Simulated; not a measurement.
Molecular dynamics, with input and output: C3H5FO2

System: C3H5FO2.
Method: RKS r2SCAN-rvv10/def2-SVP.

The geometry comes from this level: PBE0-D4/def2-TZVP. Figures and captions count atoms from 1; the log counts them from 0 in places.

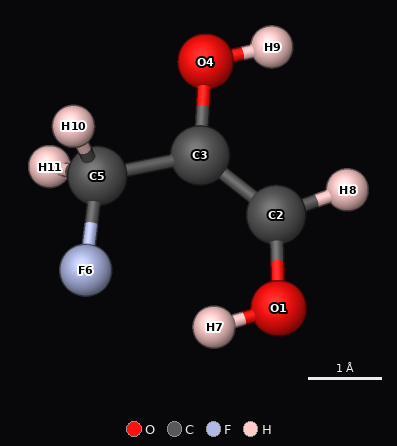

Fig. 1: The input geometry (ball-and-stick view, seen at a tilt; atoms are numbered from 1 in the order of the input). Bond lengths as drawn: C–C 1.33 to 1.49 Å, C–F 1.39 Å, C–H 1.09 Å, C–O 1.36 to 1.37 Å and H–O 0.96 Å.

**The input**
```yaml
crystal:
  periodic: [false, false, false]
  atoms:
    - {symbol: O, position_ang: [-1.613398, -1.168884, -0.664101]}
    - {symbol: C, position_ang: [-0.681730, -0.996387, 0.306872]}
    - {symbol: C, position_ang: [0.261902, -0.060295, 0.389554]}
    - {symbol: O, position_ang: [1.159229, 0.024839, 1.424486]}
    - {symbol: C, position_ang: [0.543589, 1.046314, -0.569351]}
    - {symbol: F, position_ang: [-0.321001, 1.018500, -1.654362]}
    - {symbol: H, position_ang: [-1.493139, -0.484737, -1.332119]}
    - {symbol: H, position_ang: [-0.769357, -1.746186, 1.087858]}
    - {symbol: H, position_ang: [0.981452, -0.673812, 2.060131]}
    - {symbol: H, position_ang: [0.431632, 2.017162, -0.075652]}
    - {symbol: H, position_ang: [1.566121, 0.966483, -0.952516]}
basis:
  gaussian: {orbitals: def2-SVP}
hamiltonian: {xc: {name: r2SCAN}, dispersion: rvv10}
md: {timestep: 1 fs, n_steps: 50, ensemble: nvt_langevin, temperature: 1500, initial_velocities: maxwell_boltzmann, friction: 0.01, seed: 232}
```

Run on 4 threads of AMD EPYC, 15 GiB of memory available, shared host.

Launched with:
```bash
dft run in.yaml --threads 4 --pin off --events-out ev --progress --plain --max-ram 10444MiB
```

**The program's output**
```
Functional definition: r2SCAN+rVV10
  name "r2SCAN+rVV10"
  cite "Furness, Kaplan, Ning, Perdew & Sun, J. Phys. Chem. Lett. 11, 8208 (2020) doi:10.1021/acs.jpclett.0c02405"
  cite "Furness, Kaplan, Ning, Perdew & Sun, J. Phys. Chem. Lett. 11, 9248 (2020) doi:10.1021/acs.jpclett.0c03077"
  cite "Vydrov & Van Voorhis, J. Chem. Phys. 133, 244103 (2010) doi:10.1063/1.3521275"
  cite "Sabatini, Gorni & de Gironcoli, Phys. Rev. B 87, 041108(R) (2013) doi:10.1103/PhysRevB.87.041108"
  cite "Ning et al., Phys. Rev. B 106, 075422 (2022) doi:10.1103/PhysRevB.106.075422"
  parent "r2scan"
  parameter k0 = 0.174
  parameter k1 = 0.065
  parameter a1 = 4.9479
  exchange = r2scan_x(k0 = k0, k1 = k1, a1 = a1)
  correlation = r2scan_c + rvv10(11.95, 0.0093)
1198 factors; their error is unknown
mean field evaluation 1: about -9981.5835 eV, gradient 5.5e1 eV
mean field evaluation 2: about -9978.8541 eV, gradient 6.9e1 eV
mean field evaluation 4: about -9987.5880 eV, gradient 3.8e0 eV
mean field evaluation 8: about -9987.5565 eV, gradient 2.9e-1 eV
mean field evaluation 16: about -9987.5566 eV, gradient 5.6e-5 eV
mean field -9987.55664803 eV, -367.0359370062 hartree, gradient 9.2e-6 eV, S^2 0.000000; 0 other end points of the search recorded, 0 dependent functions left out
the calculation of the forces begins
reference -9987.55665631 eV, -367.0359373103 hartree; 24, 24 occupied and 85, 85 virtual orbitals, 1198 factors
md step     0: t =     0.00 fs  T =  1363.6 K  F+E_penalty+E_count = -9987.55664803 eV  E_kin = 1.938900 eV  (30 SCF iters)
these checks for a lower state are left out or cut short: starts, cluster_reference, orbital_swaps, neighbouring_geometries, increment
1198 factors; their error is unknown
mean field -9987.38626263 eV, -367.0296754582 hartree, gradient 2.2e-5 eV, S^2 0.000000; 0 other end points of the search recorded, 0 dependent functions left out
the calculation of the forces begins
reference -9987.38627100 eV, -367.0296757657 hartree; 24, 24 occupied and 85, 85 virtual orbitals, 1198 factors
md step     1: t =     1.00 fs  T =  1318.6 K  F+E_penalty+E_count = -9987.38626263 eV  E_kin = 1.874869 eV  (31 SCF iters)
[... from here on the SCF iterations and repeated set-up lines of each step are left out, up to the last step ...]
md step     2: t =     2.00 fs  T =  1175.2 K  F+E_penalty+E_count = -9987.05581336 eV  E_kin = 1.671034 eV  (31 SCF iters)
md step     3: t =     3.00 fs  T =  1040.6 K  F+E_penalty+E_count = -9986.77398039 eV  E_kin = 1.479602 eV  (32 SCF iters)
md step     4: t =     4.00 fs  T =   902.5 K  F+E_penalty+E_count = -9986.64555381 eV  E_kin = 1.283254 eV  (33 SCF iters)
md step     5: t =     5.00 fs  T =   977.2 K  F+E_penalty+E_count = -9986.62506611 eV  E_kin = 1.389407 eV  (32 SCF iters)
md step     6: t =     6.00 fs  T =   863.9 K  F+E_penalty+E_count = -9986.49328284 eV  E_kin = 1.228366 eV  (32 SCF iters)
md step     7: t =     7.00 fs  T =   907.9 K  F+E_penalty+E_count = -9986.32982420 eV  E_kin = 1.290867 eV  (32 SCF iters)
md step     8: t =     8.00 fs  T =  1069.0 K  F+E_penalty+E_count = -9986.56214411 eV  E_kin = 1.520015 eV  (32 SCF iters)
md step     9: t =     9.00 fs  T =  1309.2 K  F+E_penalty+E_count = -9986.82855767 eV  E_kin = 1.861536 eV  (33 SCF iters)
md step    10: t =    10.00 fs  T =  1268.4 K  F+E_penalty+E_count = -9986.79986916 eV  E_kin = 1.803555 eV  (33 SCF iters)
md step    11: t =    11.00 fs  T =  1295.7 K  F+E_penalty+E_count = -9986.64696456 eV  E_kin = 1.842311 eV  (32 SCF iters)
md step    12: t =    12.00 fs  T =  1267.8 K  F+E_penalty+E_count = -9986.50496157 eV  E_kin = 1.802601 eV  (32 SCF iters)
md step    13: t =    13.00 fs  T =  1261.7 K  F+E_penalty+E_count = -9986.43729984 eV  E_kin = 1.793935 eV  (33 SCF iters)
md step    14: t =    14.00 fs  T =  1206.4 K  F+E_penalty+E_count = -9986.39743359 eV  E_kin = 1.715333 eV  (33 SCF iters)
md step    15: t =    15.00 fs  T =  1168.3 K  F+E_penalty+E_count = -9986.20184807 eV  E_kin = 1.661148 eV  (32 SCF iters)
md step    16: t =    16.00 fs  T =  1036.3 K  F+E_penalty+E_count = -9985.88113453 eV  E_kin = 1.473513 eV  (33 SCF iters)
md step    17: t =    17.00 fs  T =  1022.8 K  F+E_penalty+E_count = -9985.82193003 eV  E_kin = 1.454310 eV  (33 SCF iters)
md step    18: t =    18.00 fs  T =  1095.9 K  F+E_penalty+E_count = -9985.91781053 eV  E_kin = 1.558237 eV  (32 SCF iters)
md step    19: t =    19.00 fs  T =  1061.8 K  F+E_penalty+E_count = -9985.91180864 eV  E_kin = 1.509738 eV  (33 SCF iters)
md step    20: t =    20.00 fs  T =  1008.1 K  F+E_penalty+E_count = -9985.86780839 eV  E_kin = 1.433306 eV  (33 SCF iters)
md step    21: t =    21.00 fs  T =  1000.0 K  F+E_penalty+E_count = -9985.88030504 eV  E_kin = 1.421867 eV  (33 SCF iters)
md step    22: t =    22.00 fs  T =  1074.4 K  F+E_penalty+E_count = -9986.03063481 eV  E_kin = 1.527625 eV  (33 SCF iters)
md step    23: t =    23.00 fs  T =  1251.7 K  F+E_penalty+E_count = -9986.20087453 eV  E_kin = 1.779803 eV  (33 SCF iters)
md step    24: t =    24.00 fs  T =  1298.1 K  F+E_penalty+E_count = -9986.14969804 eV  E_kin = 1.845689 eV  (33 SCF iters)
md step    25: t =    25.00 fs  T =  1308.9 K  F+E_penalty+E_count = -9986.13681844 eV  E_kin = 1.861077 eV  (32 SCF iters)
md step    26: t =    26.00 fs  T =  1349.0 K  F+E_penalty+E_count = -9986.32845441 eV  E_kin = 1.918085 eV  (33 SCF iters)
md step    27: t =    27.00 fs  T =  1408.8 K  F+E_penalty+E_count = -9986.28692896 eV  E_kin = 2.003127 eV  (33 SCF iters)
md step    28: t =    28.00 fs  T =  1229.5 K  F+E_penalty+E_count = -9986.08877113 eV  E_kin = 1.748187 eV  (33 SCF iters)
md step    29: t =    29.00 fs  T =  1115.6 K  F+E_penalty+E_count = -9985.98420938 eV  E_kin = 1.586235 eV  (33 SCF iters)
md step    30: t =    30.00 fs  T =  1106.3 K  F+E_penalty+E_count = -9986.08531747 eV  E_kin = 1.572973 eV  (32 SCF iters)
md step    31: t =    31.00 fs  T =  1271.3 K  F+E_penalty+E_count = -9986.34789437 eV  E_kin = 1.807552 eV  (32 SCF iters)
md step    32: t =    32.00 fs  T =  1293.0 K  F+E_penalty+E_count = -9986.45047464 eV  E_kin = 1.838531 eV  (32 SCF iters)
md step    33: t =    33.00 fs  T =  1383.9 K  F+E_penalty+E_count = -9986.38057771 eV  E_kin = 1.967728 eV  (31 SCF iters)
md step    34: t =    34.00 fs  T =  1534.4 K  F+E_penalty+E_count = -9986.67147705 eV  E_kin = 2.181690 eV  (31 SCF iters)
md step    35: t =    35.00 fs  T =  1603.2 K  F+E_penalty+E_count = -9986.82587417 eV  E_kin = 2.279485 eV  (31 SCF iters)
md step    36: t =    36.00 fs  T =  1500.7 K  F+E_penalty+E_count = -9986.68267653 eV  E_kin = 2.133815 eV  (31 SCF iters)
md step    37: t =    37.00 fs  T =  1401.7 K  F+E_penalty+E_count = -9986.55913032 eV  E_kin = 1.993007 eV  (31 SCF iters)
md step    38: t =    38.00 fs  T =  1295.3 K  F+E_penalty+E_count = -9986.55471444 eV  E_kin = 1.841793 eV  (31 SCF iters)
md step    39: t =    39.00 fs  T =  1357.9 K  F+E_penalty+E_count = -9986.64369173 eV  E_kin = 1.930716 eV  (31 SCF iters)
md step    40: t =    40.00 fs  T =  1476.1 K  F+E_penalty+E_count = -9986.68014211 eV  E_kin = 2.098857 eV  (31 SCF iters)
md step    41: t =    41.00 fs  T =  1314.8 K  F+E_penalty+E_count = -9986.39979945 eV  E_kin = 1.869395 eV  (31 SCF iters)
md step    42: t =    42.00 fs  T =  1141.3 K  F+E_penalty+E_count = -9986.07078323 eV  E_kin = 1.622776 eV  (31 SCF iters)
md step    43: t =    43.00 fs  T =  1260.4 K  F+E_penalty+E_count = -9986.34307495 eV  E_kin = 1.792076 eV  (31 SCF iters)
md step    44: t =    44.00 fs  T =  1335.7 K  F+E_penalty+E_count = -9986.52045315 eV  E_kin = 1.899124 eV  (31 SCF iters)
md step    45: t =    45.00 fs  T =  1166.2 K  F+E_penalty+E_count = -9986.35127319 eV  E_kin = 1.658207 eV  (31 SCF iters)
md step    46: t =    46.00 fs  T =  1115.8 K  F+E_penalty+E_count = -9986.20353800 eV  E_kin = 1.586472 eV  (32 SCF iters)
md step    47: t =    47.00 fs  T =  1142.9 K  F+E_penalty+E_count = -9986.25390246 eV  E_kin = 1.625088 eV  (31 SCF iters)
md step    48: t =    48.00 fs  T =  1165.6 K  F+E_penalty+E_count = -9986.41352487 eV  E_kin = 1.657368 eV  (32 SCF iters)
md step    49: t =    49.00 fs  T =  1274.8 K  F+E_penalty+E_count = -9986.52498220 eV  E_kin = 1.812562 eV  (32 SCF iters)
these checks for a lower state are left out or cut short: starts, cluster_reference, orbital_swaps, neighbouring_geometries, increment
1198 factors; their error is unknown
mean field -9986.34711108 eV, -366.9914873430 hartree, gradient 2.1e-5 eV, S^2 0.000000; 0 other end points of the search recorded, 0 dependent functions left out
the calculation of the forces begins
reference -9986.34711922 eV, -366.9914876421 hartree; 24, 24 occupied and 85, 85 virtual orbitals, 1198 factors
1198 factors; their error is unknown
mean field evaluation 416: about -9985.9433 eV, gradient 1.5e1 eV
mean field -9986.34711108 eV, -366.9914873430 hartree, gradient 2.4e-5 eV, S^2 0.000000; 1 other end points of the search recorded, 0 dependent functions left out
the calculation of the forces begins
reference -9986.34711922 eV, -366.9914876421 hartree; 24, 24 occupied and 85, 85 virtual orbitals, 1198 factors
md step    50: t =    50.00 fs  T =  1094.6 K  F+E_penalty+E_count = -9986.34711108 eV  E_kin = 1.556360 eV  (30 SCF iters)
```

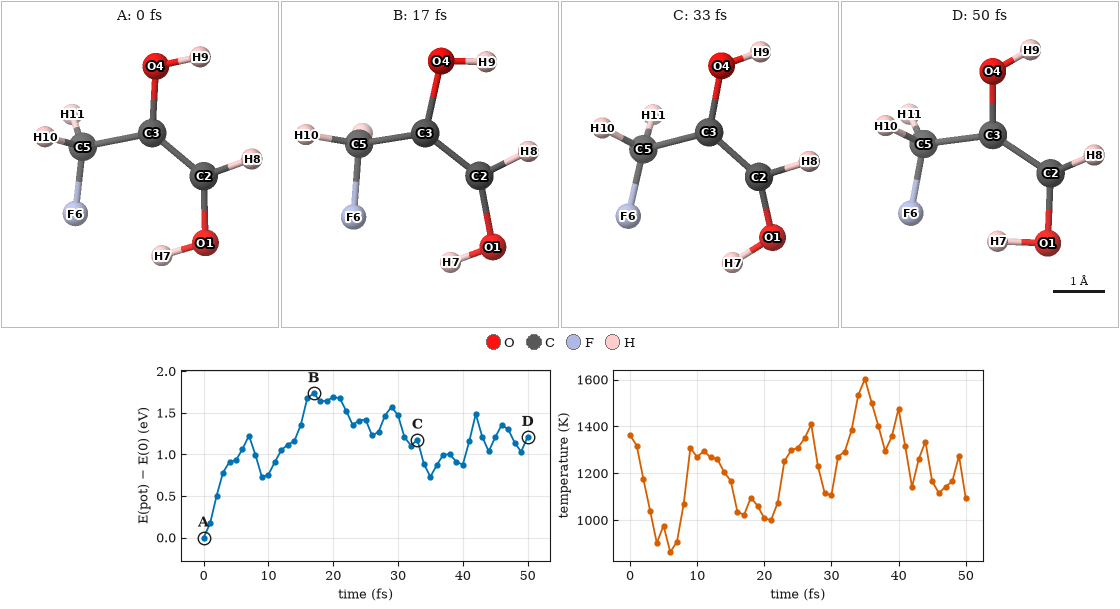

Fig. 2: Frames of the molecular dynamics (ball-and-stick, seen at a tilt) above the curves, on which the letters mark them. The trajectory kept here has 51 frames over 50 fs. The temperature starts at 1364 K, ranges from 864 to 1603 K and averages 1294 K over the second half. The potential energy ends 1.210 eV above its first value. After an unweighted best fit of the last frame on the first, the root-mean-square displacement is 0.23 Å, and H9 has moved furthest (0.37 Å).

```
Total energy: -9986.34711922 eV, -366.9914876421 hartree
Atom 0 at    -1.506993    -1.424305    -0.261269 Å, force     1.970241     1.274699     1.474719 eV/Å
Atom 1 at    -0.350630    -1.223593     0.552908 Å, force    -1.079930     0.819588    -0.149370 eV/Å
Atom 2 at     0.356722    -0.046034     0.369533 Å, force     0.306839    -1.874714     1.248715 eV/Å
Atom 3 at     1.341125     0.221676     1.262023 Å, force    -1.428293     4.268075     0.270976 eV/Å
Atom 4 at     0.303512     1.162846    -0.496734 Å, force    -1.722653     1.286125     0.608367 eV/Å
Atom 5 at    -0.909058     1.182271    -1.208806 Å, force     0.431856     0.036754    -0.094422 eV/Å
Atom 6 at    -1.548604    -0.448525    -0.431666 Å, force    -1.272556    -1.078166    -0.989398 eV/Å
Atom 7 at    -0.220852    -1.880040     1.528417 Å, force    -0.122510     1.135682    -2.212691 eV/Å
Atom 8 at     1.868664    -0.487911     1.367382 Å, force     2.924226    -4.047471     0.745556 eV/Å
Atom 9 at     0.303006     2.089837     0.197118 Å, force    -0.057330    -1.241236    -0.636438 eV/Å
Atom 10 at     1.154592     1.357181    -1.168607 Å, force     0.050110    -0.579337    -0.266013 eV/Å
Dipole moment:     0.518766     0.132262     0.189204 e Å
```

**Trajectory as extended XYZ (Å, eV, eV/Å), 9 of the 51 frames kept, from step=0 to step=50**
```
11
Properties=species:S:1:pos:R:3:forces:R:3 step=0 time_fs=0.0 energy=-9987.55665 temperature=1363.6
O    -1.6134   -1.1689   -0.6641   -0.1437  -0.2464   0.1098
C    -0.6817   -0.9964    0.3069   -0.6216  -0.3420  -0.3679
C     0.2619   -0.0603    0.3896    0.6268   0.4998   0.1979
O     1.1592    0.0248    1.4245    0.1756   0.2524  -0.0809
C     0.5436    1.0463   -0.5694   -0.2275  -0.1272  -0.1471
F    -0.3210    1.0185   -1.6544   -0.1855  -0.0981  -0.1203
H    -1.4931   -0.4847   -1.3321    0.0968   0.2467  -0.1733
H    -0.7694   -1.7462    1.0879   -0.0286  -0.2792   0.2917
H     0.9815   -0.6738    2.0601   -0.0796  -0.2099   0.1517
H     0.4316    2.0172   -0.0757    0.0229   0.3094   0.2006
H     1.5661    0.9665   -0.9525    0.3643  -0.0055  -0.0623
11
Properties=species:S:1:pos:R:3:forces:R:3 step=6 time_fs=6.0 energy=-9986.49328 temperature=863.9
O    -1.5841   -1.2488   -0.6392   -2.0903   0.0508  -2.4950
C    -0.7025   -0.9891    0.2626    3.5229   0.4940   4.1223
C     0.2549    0.0053    0.4365   -1.4430   0.1886  -0.9844
O     1.2199    0.0096    1.4461   -0.5210   2.3535  -2.3526
C     0.5230    1.1231   -0.6414    3.0890  -1.0748   3.8154
F    -0.3983    1.0279   -1.6263    0.3814   0.4324  -0.5686
H    -1.5357   -0.5597   -1.3085   -0.1707   0.2301  -0.4954
H    -0.7729   -1.7890    1.0476    0.4568   0.5659  -0.2173
H     1.1158   -0.7382    1.9767   -0.3922  -2.1590   1.4230
H     0.8355    2.1754   -0.2428   -1.9207  -1.0300  -0.4388
H     1.6187    0.8232   -0.7790   -0.9121  -0.0515  -1.8087
11
Properties=species:S:1:pos:R:3:forces:R:3 step=12 time_fs=12.0 energy=-9986.50496 temperature=1267.8
O    -1.6133   -1.3510   -0.6414    1.8045   1.5831   1.2484
C    -0.6434   -0.9656    0.3219   -0.8667  -0.2701  -0.9684
C     0.2085    0.0924    0.4749    1.4921   0.1438   0.0984
O     1.2828    0.0051    1.4638   -2.0988  -2.9049  -0.0572
C     0.5516    1.1678   -0.6312   -0.9200  -4.1428  -0.8889
F    -0.4902    1.0338   -1.6212    0.5641   0.5280   0.9486
H    -1.5286   -0.6660   -1.3250   -0.2319   0.0260  -0.2068
H    -0.6083   -1.7620    1.0578    0.1520  -0.1915   0.4796
H     1.2149   -0.9832    1.9002    0.1367   3.6198  -1.6401
H     0.7289    2.2115   -0.4381   -0.0599   0.6644   0.6406
H     1.4135    0.6571   -1.1370    0.0280   0.9444   0.3458
11
Properties=species:S:1:pos:R:3:forces:R:3 step=19 time_fs=19.0 energy=-9985.91181 temperature=1061.8
O    -1.6182   -1.4631   -0.6012    2.7963   1.9471   2.5944
C    -0.6115   -0.9462    0.3905   -1.0213  -0.8266  -1.2591
C     0.1985    0.1693    0.5539    1.3725  -1.4903  -2.1935
O     1.3250    0.0056    1.4548   -2.0628  -1.4163  -1.0433
C     0.5043    1.1138   -0.6520   -2.3039   0.9635  -1.1097
F    -0.6126    1.0671   -1.6086   -0.0234  -0.4444   1.2538
H    -1.6384   -0.8416   -1.3562    0.2182   0.1678   0.4133
H    -0.3787   -1.7339    1.1554   -0.8698   0.2797  -0.5818
H     1.2958   -1.0005    1.6012    0.4027   2.1489   0.0281
H     0.5399    2.2308   -0.4921    0.5080  -0.9741   0.6427
H     1.2461    0.8292   -1.4197    0.9835  -0.3553   1.2551
11
Properties=species:S:1:pos:R:3:forces:R:3 step=25 time_fs=25.0 energy=-9986.13682 temperature=1308.9
O    -1.5519   -1.5069   -0.5014    1.2948   1.6015   1.1876
C    -0.6233   -0.9522    0.3916    1.4574   0.5246   0.4383
C     0.2446    0.1740    0.5711   -2.7342  -3.3673  -4.0605
O     1.3211    0.0198    1.4179   -1.4192   6.2804  -0.9792
C     0.3879    1.0715   -0.6985    0.8138   2.0134   1.6226
F    -0.7165    1.1083   -1.5773    0.8564  -1.1534   0.8742
H    -1.6881   -0.9040   -1.2416    0.0117   0.4301  -0.2219
H    -0.3693   -1.7343    1.1011   -0.3679  -0.4137   0.5944
H     1.4661   -0.8489    1.5015    0.9857  -5.4533   0.6382
H     0.4605    2.1239   -0.3385    0.1652  -0.1133  -0.1900
H     1.3793    0.8964   -1.2254   -1.0638  -0.3489   0.0965
11
Properties=species:S:1:pos:R:3:forces:R:3 step=31 time_fs=31.0 energy=-9986.34789 temperature=1271.3
O    -1.4574   -1.5074   -0.4003   -2.0675   1.2630  -2.7539
C    -0.5773   -0.9627    0.4043    1.8700  -2.7266   3.6999
C     0.2663    0.0943    0.4898   -2.3495  -1.7105  -1.8939
O     1.3068    0.0586    1.3748    0.9901  -0.2962   0.1548
C     0.2954    1.0821   -0.6893    1.1250   0.2492   2.7596
F    -0.8007    1.1461   -1.5249    0.7022  -1.0541   0.2509
H    -1.7271   -0.8539   -1.0794    0.0263  -0.2936   0.0467
H    -0.4714   -1.8541    1.1354    0.6904   1.7314  -0.0561
H     1.7100   -0.8604    1.4689   -1.0826   1.6059  -0.4312
H     0.4300    2.0567   -0.2485    0.0053   1.1005   0.0967
H     1.2926    0.8073   -1.0374    0.0902   0.1309  -1.8737
11
Properties=species:S:1:pos:R:3:forces:R:3 step=38 time_fs=38.0 energy=-9986.55471 temperature=1295.3
O    -1.4229   -1.4507   -0.3300   -1.8160  -1.9555  -0.5393
C    -0.4689   -1.0625    0.4941   -1.1187  -1.1888   0.1745
C     0.2727   -0.0045    0.3747    2.1366   1.9447   2.1417
O     1.3155    0.1278    1.3305    1.6677  -3.0239  -0.6147
C     0.2494    1.1205   -0.5738    1.4717   1.2666  -1.6911
F    -0.8481    1.1734   -1.4361   -0.3746  -0.3490   0.7281
H    -1.8657   -0.8287   -0.9184    0.6578   0.7009   0.2314
H    -0.2638   -1.7183    1.3627   -0.2859  -0.1436  -0.5074
H     1.8221   -0.8381    1.3652   -1.9793   3.7850  -0.1501
H     0.3940    2.1978   -0.1228   -0.0946  -2.0025  -0.4436
H     1.1025    0.8536   -1.2831   -0.2647   0.9663   0.6706
11
Properties=species:S:1:pos:R:3:forces:R:3 step=44 time_fs=44.0 energy=-9986.52045 temperature=1335.7
O    -1.4648   -1.4272   -0.3002    0.0157  -0.8502   0.9935
C    -0.3950   -1.1753    0.5520   -1.6885   2.7524  -3.2034
C     0.2988   -0.0385    0.3370    2.0477  -0.1506   3.3169
O     1.3323    0.1872    1.2904    0.5832  -1.0158  -0.5960
C     0.2727    1.1505   -0.5002   -0.7680  -1.3815  -4.3943
F    -0.8676    1.1861   -1.3246   -1.5651  -0.1644   0.3561
H    -1.7679   -0.5889   -0.7130    0.5923  -0.4252   0.3169
H    -0.1776   -1.6908    1.4727   -0.3837  -1.0455   0.1407
H     1.8120   -0.6770    1.2992   -0.2710   1.0911   0.2892
H     0.3507    2.1129   -0.0975    0.2501   1.5566   1.8695
H     0.9705    1.1503   -1.3648    1.1875  -0.3669   0.9110
11
Properties=species:S:1:pos:R:3:forces:R:3 step=50 time_fs=50.0 energy=-9986.34711 temperature=1094.6
O    -1.5070   -1.4243   -0.2613    1.9702   1.2747   1.4747
C    -0.3506   -1.2236    0.5529   -1.0799   0.8196  -0.1494
C     0.3567   -0.0460    0.3695    0.3068  -1.8747   1.2487
O     1.3411    0.2217    1.2620   -1.4283   4.2681   0.2710
C     0.3035    1.1628   -0.4967   -1.7227   1.2861   0.6084
F    -0.9091    1.1823   -1.2088    0.4319   0.0368  -0.0944
H    -1.5486   -0.4485   -0.4317   -1.2726  -1.0782  -0.9894
H    -0.2209   -1.8800    1.5284   -0.1225   1.1357  -2.2127
H     1.8687   -0.4879    1.3674    2.9242  -4.0475   0.7456
H     0.3030    2.0898    0.1971   -0.0573  -1.2412  -0.6364
H     1.1546    1.3572   -1.1686    0.0501  -0.5793  -0.2660
```

**Results in brief**

| quantity | value |
| --- | --- |
| outcome | finished |
| mean temperature over the second half | 1294 K |
| trajectory | 50 steps, 50 fs |
| ensemble | nvt_langevin |
| temperature in the input | 1500 K |
| time step | 1 fs |
| potential energy (last step) | −9986.3471 eV |
| SCF solution under orbital rotations (last step) | stable |
| largest force (length of the vector) (last step) | 5.049 eV/Å |
| dipole moment (last step) | 2.73 D |
| wall time | 50 s (CPU time 3.1 min) |
| peak memory | 0.2 GiB |

**Notes**

So short a trajectory is not equilibrated. The logged temperature at the start can lie below the typed one, since it is counted over all degrees of freedom.
